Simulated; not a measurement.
# Where the states of a Be(001) film live

A film of Be (space group P6₃/mmc) with (001) faces, 8 atomic planes thick (a = 2.285 Å in the plane). Left: states weighed by their share in the top layers of the slab and the vacuum above. Right: by their share in a slice in the middle. Taken from a PBEsol calculation by the program (a plane-wave cutoff of 420 eV and 18 × 18 × 1 k-points). Zero is the Fermi level.

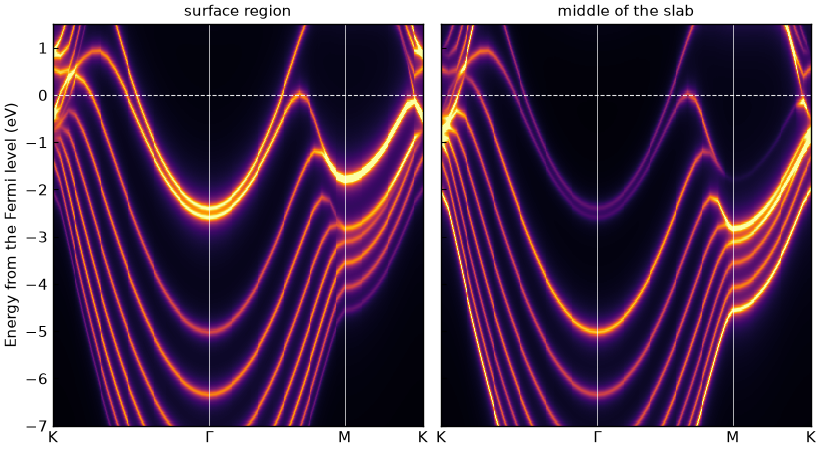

Some levels have almost nothing in the middle of the slab. At the labelled points these stand out:

```
point  energy (eV)  weight in the two outer regions (%)  weight in the middle region (%)
    K         0.87                                  100                                0
    M        −1.79                                   97                                0
    K        −0.44                                   88                                1
```

That is how surface states and resonances show up in a slab. With only 8 planes, though, a film level with a node in the middle can look much the same. For comparison, half of all levels shown have more than 53 % of their weight in the outer regions and more than 33 % in the middle one. In a film of 8 planes other surface states can reach the middle too and so miss this list.

Bulk bands come out as bundles of lines, one for each standing wave across the film, where a thick crystal would show a filled area. For this picture levels are drawn 140 meV wide (full width at half height), and joined by number between the computed points, so a crossing can look like a narrow gap; bright means much weight. Each panel has its own colour scale. Spin–orbit coupling is left out.

Run time: 8.5 s on 4 threads of Intel Xeon at 2.50GHz (Skylake/Cascade Lake), shared host (SCF, states at listed k-points and DOS, PBEsol, Be, 8 atoms, k-mesh 18×18×1, cutoff 420 eV).
